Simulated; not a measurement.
# Angle-resolved view of bilayer Zr2HBr2, part 3 of 3

Aim: the bands that angle-resolved photoemission would see on bilayer Zr2HBr2, and the vacuum level.

DFT, PBE, plane-wave PAW, default files, scalar-relativistic.

So far, work function, upper face (eV): step 3 (relaxing the atoms) 3.78; step 4 (bands by layer) 3.80.

**5. Density and potential on the grid**

The density, the localisation function and the potential are written on the grid, to look at the bonding.

The input, input.yaml:

```yaml
crystal:
  lattice:
    - [3.533494, 0.0, 0.0]
    - [0.0, 5.976166901, 0.0]
    - [0.0, 0.0, 31.4867556837]
  atoms:
    - { symbol: Br, position: [0.0, 0.4319765893, 0.7505933122] }
    - { symbol: Br, position: [0.5, 0.9319462978, 0.7489074132] }
    - { symbol: Zr, position: [0.0, 0.7633700697, 0.6908024296] }
    - { symbol: Zr, position: [0.5, 0.265256076, 0.6899790958] }
    - { symbol: H, position: [0.5, 0.6128034689, 0.6709735879] }
    - { symbol: H, position: [0.0, 0.8958295546, 0.6293858558] }
    - { symbol: Zr, position: [0.0, 0.2438105384, 0.6104898862] }
    - { symbol: Zr, position: [0.5, 0.7451100922, 0.609555846] }
    - { symbol: Br, position: [0.0, 0.5767317148, 0.551606213] }
    - { symbol: Br, position: [0.5, 0.0769879076, 0.5501318725] }
    - { symbol: Br, position: [0.5, 0.7324566404, 0.4498681275] }
    - { symbol: Br, position: [0.0, 0.2327128332, 0.448393787] }
    - { symbol: Zr, position: [0.5, 0.0643344558, 0.390444154] }
    - { symbol: Zr, position: [0.0, 0.5656340096, 0.3895101138] }
    - { symbol: H, position: [0.0, 0.9136149934, 0.3706141442] }
    - { symbol: H, position: [0.5, 0.1966410791, 0.3290264121] }
    - { symbol: Zr, position: [0.5, 0.544188472, 0.3100209042] }
    - { symbol: Zr, position: [0.0, 0.0460744783, 0.3091975704] }
    - { symbol: Br, position: [0.5, 0.8774982502, 0.2510925868] }
    - { symbol: Br, position: [0.0, 0.3774679587, 0.2494066878] }
kpoints:
  mp_grid: { grid: [10, 6, 1] }
scf:
  occupations: { method: fermi_dirac, width: 0.05 }
  n_extra_bands: 16
hamiltonian:
  xc: pbe
  pseudopotentials: { kind: paw }
output:
  forces: true
  write_density: true
  write_potential: true
  elf: true
  volumetric_format: npy
```

Command:

```
dft run input.yaml --threads 8 --pin off --max-ram 20480MiB --backend cpu --events-out ev --progress --plain --runs-dir out
```

Numbers of over 12 decimals in the logs are rounded to 6 here.

The program printed:

```text
[...]
Crystal: 20 atoms, lattice volume = 664.898 Å³
Basis set: ecut = 420 eV, 12973 PW (Γ), exchange–correlation on 48×80×432 points (8 copies of the dense FFT grid, shifted against one another)
Bands: 94, of which v1, the nominal top of the filled ones, is band 78 counted from 1 (77 counted from 0)
Symmetry: 4 space group operations
[...]
k-points: 24 of 60
[...]
SCF iter   1: F=—  HF=-55818.297995 eV  |F-HF|=—  |Δ(HF+E_count)|=         —  Δρ=4.30e-3  dr2=3.13e-1  ethr=1.77e-3  ⟨swp⟩=8.0  Hψ=10455  notcnv=0  defer=15
[...]
SCF iter   8: F=-55818.278496 eV  HF=-55818.278496 eV  |F-HF|=6.16e-9  |Δ(HF+E_count)|=   6.51e-8  Δρ=8.89e-7  dr2=5.85e-9  ethr=6.41e-11  ⟨swp⟩=9.7  Hψ=15862  notcnv=0
SCF 1 converged in 8 iterations: F = -55818.278496 eV  dr2 = 5.85e-9
[...]
SCF converged after 8 iterations
Free energy (F): -55818.278496 eV
[...]
Internal energy: -55818.222778 eV  (E = F + TS)
E sigma→0 (E₀):  -55818.250637 eV
Entropy (-TS):   -0.055717 eV (-2.786 meV/atom)
Fermi energy:    4.676706 eV
[...]
--- Forces (eV/Å), atoms counted from 1 ---
  atom   1  Br     0.00000000     0.00051304     0.10635777
  atom   2  Br     0.00000000    -0.00378474     0.11224173
  atom   3  Zr     0.00000000    -0.02594568     0.10356502
  atom   4  Zr     0.00000000     0.00373995     0.07890569
  atom   5  H      0.00000000     0.00088406     0.00691101
  atom   6  H      0.00000000    -0.00100510    -0.00342127
  atom   7  Zr     0.00000000    -0.00389525    -0.01430981
  atom   8  Zr     0.00000000     0.02594532    -0.03953642
  atom   9  Br     0.00000000     0.00327230    -0.01067226
  atom  10  Br     0.00000000    -0.00084372     0.00074760
  atom  11  Br     0.00000000     0.00084372    -0.00074760
  atom  12  Br     0.00000000    -0.00327230     0.01067226
  atom  13  Zr     0.00000000    -0.02594532     0.03953642
  atom  14  Zr     0.00000000     0.00389525     0.01430981
  atom  15  H      0.00000000     0.00100510     0.00342127
  atom  16  H      0.00000000    -0.00088406    -0.00691101
  atom  17  Zr     0.00000000    -0.00373995    -0.07890569
  atom  18  Zr     0.00000000     0.02594568    -0.10356502
  atom  19  Br     0.00000000     0.00378474    -0.11224173
  atom  20  Br     0.00000000    -0.00051304    -0.10635777
  max |Σ_I F_I| component: 2.78e-17 eV/Å
--- Band table (eV; the first three rows and the last of 24) ---
  k-point 0: bands = [... 74 lower, 4.5305, 4.5672, 5.0091, 5.0296, 5.2526, 5.2781, 5.3738, 5.3969, ... 12 higher]
  k-point 1: bands = [... 74 lower, 4.5939, 4.6306, 4.9634, 4.9785, 5.2249, 5.2486, 5.3402, 5.3683, ... 12 higher]
  k-point 2: bands = [... 74 lower, 4.5418, 4.5759, 4.8743, 4.9074, 5.0045, 5.0139, 5.3793, 5.3947, ... 12 higher]
  k-point 23: bands = [... 74 lower, 3.5338, 3.5586, 4.0886, 4.0890, 4.1003, 4.1018, 6.7966, 6.8086, ... 12 higher]
```

Elapsed: 6.9 s, on 8 threads of AMD EPYC 9B45 (Zen 5), shared host; peak memory 3.6 GiB; 52 s of CPU time.

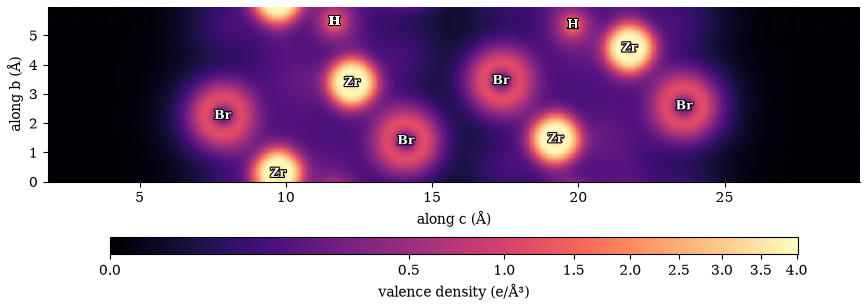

Valence density in the cb plane at fractional x = 0.000, with atoms of Br and Zr and H within 0.2 Å of it. It is the smooth field of the valence electrons, not physical close to the nuclei. The colour scale is stretched toward low values. The far vacuum is left out of the map.

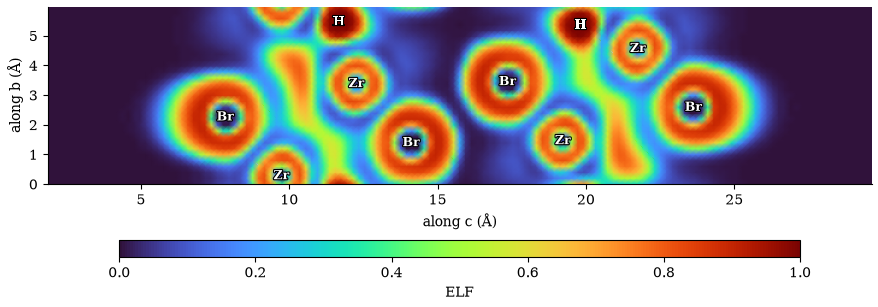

ELF in the cb plane at fractional x = 0.000, with atoms of Br and Zr and H within 0.2 Å of it. It is the smooth field of the valence electrons, not physical close to the nuclei. The far vacuum is left out of the map.

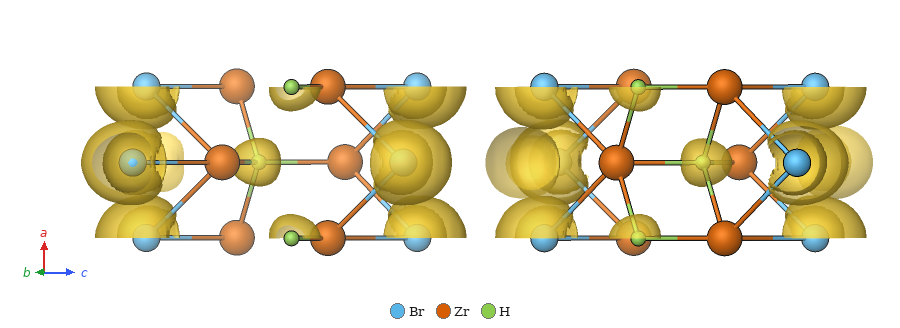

Surface of ELF = 0.85.

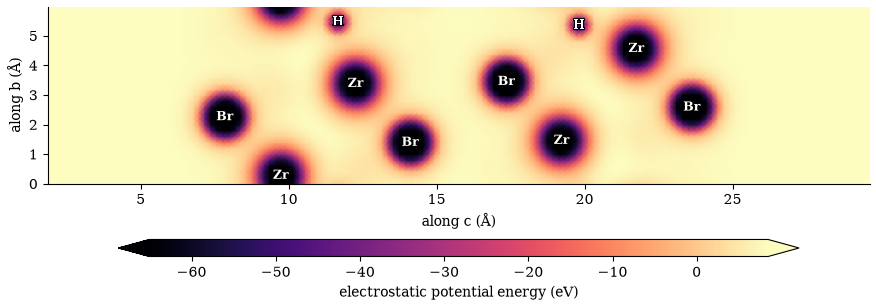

Electrostatic potential energy in the cb plane at fractional x = 0.000, with atoms of Br and Zr and H within 0.2 Å of it. With pseudopotentials it is smooth inside the atoms' cores, unlike the true potential. The far vacuum is left out of the map.

**6. Constant-energy maps**

Analysers record intensity over the zone at fixed energy, so the same weights are taken on a square grid of wave vectors.

Changes to input.yaml since step 5:

```diff
@@ -30,3 +30,3 @@
   occupations: { method: fermi_dirac, width: 0.05 }
-  n_extra_bands: 16
+  n_extra_bands: 21
 hamiltonian:
@@ -36,5 +36,20 @@
   forces: true
-  write_density: true
   write_potential: true
-  elf: true
-  volumetric_format: npy
+  volumetric_format: []
+  eigenstates:
+    kpoints:
+      - [0.3802649, -0.0481524, 0.0]
+      - [0.4422384, -0.0481524, 0.0]
+      - [-0.4957881, -0.0481524, 0.0]
+      - [-0.4338146, -0.0481524, 0.0]
+      - [-0.3718411, -0.0481524, 0.0]
+      - [-0.3098675, -0.0481524, 0.0]
+      # [... 113 more points ...]
+      - [-0.0619735, 0.0, 0.0]
+      - [0.0, 0.0, 0.0]
+    e_range: [-3.0, 1.5]
+    unfold:
+      supercell_matrix: [[1, 0, 0], [0, 1, 0], [0, 0, 1]]
+      layers:
+        axis: 3
+        edges: [0.122369, 0.34982, 0.399585, 0.600415, 0.650178, 0.877629]
```

The program printed:

```text
[...]
Crystal: 20 atoms, lattice volume = 664.898 Å³
Basis set: ecut = 420 eV, 12973 PW (Γ), exchange–correlation on 48×80×432 points (8 copies of the dense FFT grid, shifted against one another)
Bands: 99, of which v1, the nominal top of the filled ones, is band 78 counted from 1 (77 counted from 0)
Symmetry: 4 space group operations
[...]
k-points: 24 of 60
[...]
SCF iter   1: F=—  HF=-55818.292805 eV  |F-HF|=—  |Δ(HF+E_count)|=         —  Δρ=4.29e-3  dr2=3.11e-1  ethr=1.77e-3  ⟨swp⟩=7.8  Hψ=10873  notcnv=0  defer=48
[...]
SCF iter   8: F=-55818.278496 eV  HF=-55818.278496 eV  |F-HF|=6.26e-9  |Δ(HF+E_count)|=   6.62e-8  Δρ=9.08e-7  dr2=6.24e-9  ethr=6.41e-11  ⟨swp⟩=10.1  Hψ=16384  notcnv=0
SCF 1 converged in 8 iterations: F = -55818.278496 eV  dr2 = 6.24e-9
[...]
SCF converged after 8 iterations
Free energy (F): -55818.278496 eV
[...]
Internal energy: -55818.222778 eV  (E = F + TS)
E sigma→0 (E₀):  -55818.250637 eV
Entropy (-TS):   -0.055717 eV (-2.786 meV/atom)
Fermi energy:    4.676706 eV
[...]
--- Forces (eV/Å), atoms counted from 1 ---
  atom   1  Br     0.00000000     0.00051278     0.10635659
  atom   2  Br     0.00000000    -0.00378452     0.11224124
  atom   3  Zr     0.00000000    -0.02594622     0.10356735
  atom   4  Zr     0.00000000     0.00374110     0.07890697
  atom   5  H      0.00000000     0.00088305     0.00691309
  atom   6  H      0.00000000    -0.00100476    -0.00342309
  atom   7  Zr     0.00000000    -0.00389655    -0.01430789
  atom   8  Zr     0.00000000     0.02594630    -0.03953882
  atom   9  Br     0.00000000     0.00327301    -0.01067228
  atom  10  Br     0.00000000    -0.00084426     0.00074726
  atom  11  Br     0.00000000     0.00084426    -0.00074726
  atom  12  Br     0.00000000    -0.00327301     0.01067228
  atom  13  Zr     0.00000000    -0.02594630     0.03953882
  atom  14  Zr     0.00000000     0.00389655     0.01430789
  atom  15  H      0.00000000     0.00100476     0.00342309
  atom  16  H      0.00000000    -0.00088305    -0.00691309
  atom  17  Zr     0.00000000    -0.00374110    -0.07890697
  atom  18  Zr     0.00000000     0.02594622    -0.10356735
  atom  19  Br     0.00000000     0.00378452    -0.11224124
  atom  20  Br     0.00000000    -0.00051278    -0.10635659
  max |Σ_I F_I| component: 1.39e-17 eV/Å
--- Band table (eV; the first three rows and the last of 24) ---
  k-point 0: bands = [... 74 lower, 4.5305, 4.5672, 5.0091, 5.0296, 5.2526, 5.2781, 5.3738, 5.3969, ... 17 higher]
  k-point 1: bands = [... 74 lower, 4.5939, 4.6306, 4.9634, 4.9785, 5.2249, 5.2486, 5.3402, 5.3683, ... 17 higher]
  k-point 2: bands = [... 74 lower, 4.5418, 4.5759, 4.8743, 4.9074, 5.0045, 5.0139, 5.3793, 5.3947, ... 17 higher]
  k-point 23: bands = [... 74 lower, 3.5338, 3.5586, 4.0886, 4.0890, 4.1003, 4.1018, 6.7966, 6.8086, ... 17 higher]
```

Run time: 26 s. Hardware: 8 threads; peak memory 5.2 GiB; 3.4 min of CPU time.

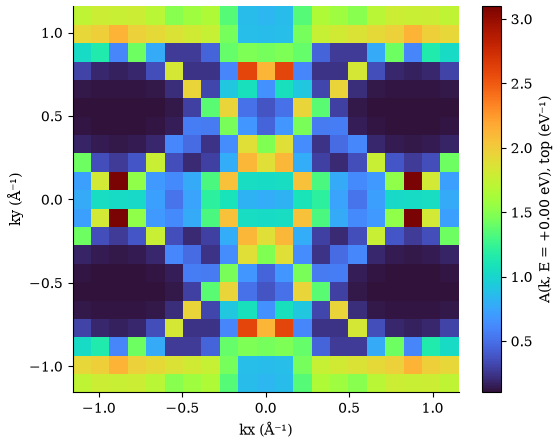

A(k, E = +0.00 eV), top over kx and ky. Zero: Fermi level; centre [0, 0, 0]; axes [1, 0, 0], [0, 1, 0].

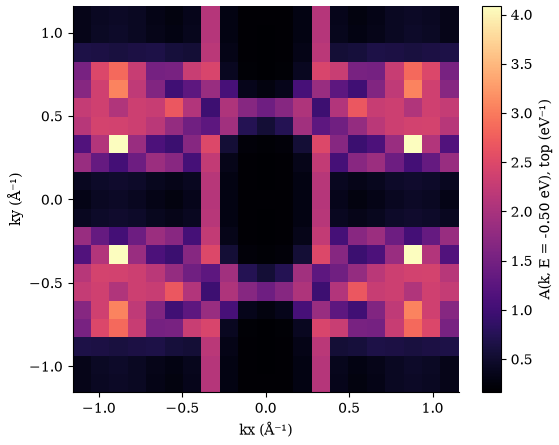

A(k, E = -0.50 eV), top over kx and ky. Zero: Fermi level; centre [0, 0, 0]; axes [1, 0, 0], [0, 1, 0].

Levels are drawn here with a half width of 0.08 eV, so heights of A(k,E) don't compare between steps with other widths.

In the map at +0.00 eV the intensity peaks 0.89 Å⁻¹ from the map's centre (the map runs past the first zone), and 41 % of the points pass 30 % of that peak; the grid step of 0.11 Å⁻¹ is coarse against sharp contours.

**7. Other settings**

This step: DFT, PBE, plane-wave PAW, default files, scalar-relativistic; changed: scf.eigensolver.kind = "davidson", hamiltonian.hubbard = {"sites": [{"species": "Zr", "l": "d", "u_eff": 2.0}], "double_counting": "amf"}, crystal.symmetry = {"detect": false}.

Some settings are changed to see whether the read-outs move.

Changes to input.yaml since step 6:

```diff
@@ -26,2 +26,3 @@
     - { symbol: Br, position: [0.0, 0.3774679587, 0.2494066878] }
+  symmetry: { detect: false }
 kpoints:
@@ -31,2 +32,3 @@
   n_extra_bands: 21
+  eigensolver: { kind: davidson }
 hamiltonian:
@@ -34,2 +36,3 @@
   pseudopotentials: { kind: paw }
+  hubbard: { sites: [{ species: Zr, l: d, u_eff: 2.0 }], double_counting: amf }
 output:
@@ -38,18 +41,12 @@
   volumetric_format: []
-  eigenstates:
-    kpoints:
-      - [0.3802649, -0.0481524, 0.0]
-      - [0.4422384, -0.0481524, 0.0]
-      - [-0.4957881, -0.0481524, 0.0]
-      - [-0.4338146, -0.0481524, 0.0]
-      - [-0.3718411, -0.0481524, 0.0]
-      - [-0.3098675, -0.0481524, 0.0]
-      # [... 113 more points ...]
-      - [-0.0619735, 0.0, 0.0]
-      - [0.0, 0.0, 0.0]
-    e_range: [-3.0, 1.5]
-    unfold:
-      supercell_matrix: [[1, 0, 0], [0, 1, 0], [0, 0, 1]]
-      layers:
-        axis: 3
-        edges: [0.122369, 0.34982, 0.399585, 0.600415, 0.650178, 0.877629]
+  dos:
+    projected:
+      site_lists:
+        layer_1: [1, 0]
+        layer_2: [3, 2]
+        layer_3: [4]
+        middle: [8, 9, 10, 11]
+        other_layers: [5, 6, 7, 12, 13, 14, 15, 16, 17, 18, 19]
+    de: 0.05
+    e_range: [-30, 12]
+    method: { smearing: { sigma: 0.15, scheme: gaussian } }
```

The program printed:

```text
Br: projections on atomic orbitals take those of the free atom [Ar 3d10] 4s2 4p5, of charge +0.00 (hamiltonian.pseudopotentials.projection_atoms); the dataset's partial waves leave at most 2.8e-6 of an orbital's norm unspanned inside its sphere
Zr: projections on atomic orbitals take those of the free atom [Ar 3d10] 4s2 4p6 4d2 5s2, of charge +0.00 (hamiltonian.pseudopotentials.projection_atoms); the dataset's partial waves leave at most 4.4e-6 of an orbital's norm unspanned inside its sphere
H: projections on atomic orbitals take those of the free atom 1s1, of charge +0.00 (hamiltonian.pseudopotentials.projection_atoms); the dataset's partial waves leave at most 1.2e-11 of an orbital's norm unspanned inside its sphere
[...]
davidson cushion auto → on  (block headroom 21 < Hubbard manifold empty extent 32; pin scf.eigensolver.cushion to override)
Crystal: 20 atoms, lattice volume = 664.898 Å³
Basis set: ecut = 420 eV, 12973 PW (Γ), exchange–correlation on 48×80×432 points (8 copies of the dense FFT grid, shifted against one another)
Bands: 99, of which v1, the nominal top of the filled ones, is band 78 counted from 1 (77 counted from 0)
Symmetry: 1 space group operations
k-points: 32 of 60 (time reversal used)
[...]
SCF iter  10: F=-55818.638756 eV  HF=-55818.638756 eV  |F-HF|=4.03e-8  |Δ(HF+E_count)|=   2.59e-7  Δρ=1.48e-6  dr2=1.19e-8  ethr=1.16e-10  ⟨swp⟩=3.1  Hψ=8279  notcnv=0
SCF 1 converged in 10 iterations: F = -55818.638756 eV  dr2 = 1.19e-8
  Residual-converged pass: ⟨swp⟩=8.0  Hψ=18496  notcnv=0  max |occ|·‖R‖ = 9.4e-9 eV (tolerance 1.0e-8 eV)  dr2=1.21e-8  dr2_onsite=1.59e-9  max |Δocc| = 8.0e-9
[...]
SCF converged after 10 iterations
Free energy (F): -55818.638756 eV
[...]
Internal energy: -55818.589471 eV  (E = F + TS)
E sigma→0 (E₀):  -55818.614114 eV
Entropy (-TS):   -0.049285 eV (-2.464 meV/atom)
Fermi energy:    4.566088 eV
[...]
DFT+U double counting: amf (around mean field; hamiltonian.hubbard.double_counting)
--- Forces (eV/Å), atoms counted from 1 ---
  atom   1  Br    -0.00000000    -0.01786974     0.15136370
  atom   2  Br    -0.00000000     0.01760553     0.15224372
  atom   3  Zr    -0.00000004    -0.02365469     0.04327736
  atom   4  Zr    -0.00000001     0.00881809     0.14645262
  atom   5  H      0.00000003    -0.03911005    -0.02150491
  atom   6  H     -0.00000002     0.03909313     0.02486398
  atom   7  Zr    -0.00000001    -0.00943489    -0.08201737
  atom   8  Zr     0.00000005     0.02312611     0.02151654
  atom   9  Br    -0.00000001    -0.01801556    -0.04862753
  atom  10  Br    -0.00000001     0.01776357    -0.04479990
  atom  11  Br     0.00000001    -0.01776368     0.04479979
  atom  12  Br     0.00000001     0.01801570     0.04862751
  atom  13  Zr     0.00000003    -0.02312598    -0.02151635
  atom  14  Zr    -0.00000001     0.00943479     0.08201882
  atom  15  H     -0.00000002    -0.03909333    -0.02486388
  atom  16  H      0.00000001     0.03910962     0.02150497
  atom  17  Zr     0.00000001    -0.00881814    -0.14645135
  atom  18  Zr    -0.00000005     0.02365461    -0.04327760
  atom  19  Br     0.00000002    -0.01760501    -0.15224368
  atom  20  Br    -0.00000001     0.01786928    -0.15136432
  max |Σ_I F_I| component: 2.14e-6 eV/Å
--- Band table (eV; the first three rows and the last of 32) ---
  k-point 0: bands = [... 74 lower, 4.3684, 4.3989, 4.9551, 4.9749, 5.2225, 5.2432, 5.3306, 5.3521, ... 17 higher]
  k-point 1: bands = [... 74 lower, 4.4289, 4.4630, 4.9194, 4.9332, 5.2145, 5.2306, 5.3241, 5.3514, ... 17 higher]
  k-point 2: bands = [... 74 lower, 4.4434, 4.4889, 4.7789, 4.7964, 4.9795, 4.9871, 5.3692, 5.3854, ... 17 higher]
  k-point 31: bands = [... 74 lower, 3.3934, 3.4235, 3.9778, 3.9782, 3.9914, 3.9918, 6.8762, 6.8831, ... 17 higher]
Occupation matrices written to <dir>
```

Wall time 21 s (8 threads); peak memory 4.4 GiB.

This step gave:

```
free energy                                    : -55818.6388 eV
energy at zero smearing                        : -55818.6141 eV
smearing term TS                               : 0.04929 eV
Fermi energy                                   : 4.566 eV
symmetry operations                            : 1
share of occupied states in no projected shell : 0.0068 of the occupied states in the window
DOS at the Fermi level                         : 6.022 states/eV/cell
work function, upper face                      : 3.921 eV
work function, lower face                      : 3.921 eV
```

The two runs compared:

| quantity | this run | base run | difference |
| --- | --- | --- | --- |
| work function, upper face (eV) | 3.9209 | 3.7953 | 0.126 |
| work function, lower face (eV) | 3.9209 | 3.7953 | 0.126 |
| DOS at the Fermi level (states/eV/cell) | 6.022 | 6.7093 | -0.687 |

The two runs differ clearly in the work function, upper face: 3.92 eV against 3.80 eV.

The work function move by 0.13 eV at most against the base run.

**8. What came out**

| Quantity | Value |
| --- | --- |
| work function | 3.80 eV |

**Reading.** The Fermi level of bilayer Zr2HBr2 lies 3.80 eV below the vacuum. At 21.2 eV the valence spectrum has its highest listed peaks within 10.8 eV at 0.9 eV (Zr 4d), 5.0 eV (Br 4p) and 6.2 eV (Br 4p). At 1486.7 eV the valence spectrum has its highest listed peaks within 13 eV at 0.9 eV (Zr 4d), 5.0 eV (Br 4p) and 6.2 eV (Br 4p), and the deeper Zr 4p line at 27.3 eV is higher still (without the spin–orbit splitting that a measurement shows). The shell named is the one with most of the intensity, cross sections included, not always the one with most states there. In the main run, from 1486.7 eV towards hard X-rays the Br 4s share grows by 12 points, as its cross section falls more slowly with photon energy than those of the shells it gains on. The structure comes from a computed Materials Project entry, not from a measurement.

[Logs are printed without paths, hosts, clocks, repeated set-up lines and the standing remarks that a program may print on its own settings, such as how far it seeks lower states.]

[Hosts, paths, dates, database ids (printed as entryN), source tags and the programs' standing remarks are cut or masked in the printed files.]

[Maps of the electrostatic potential energy from the program leave out the sawtooth potential of an applied field or a dipole correction, so their vacuum need not be flat; work functions include it.]
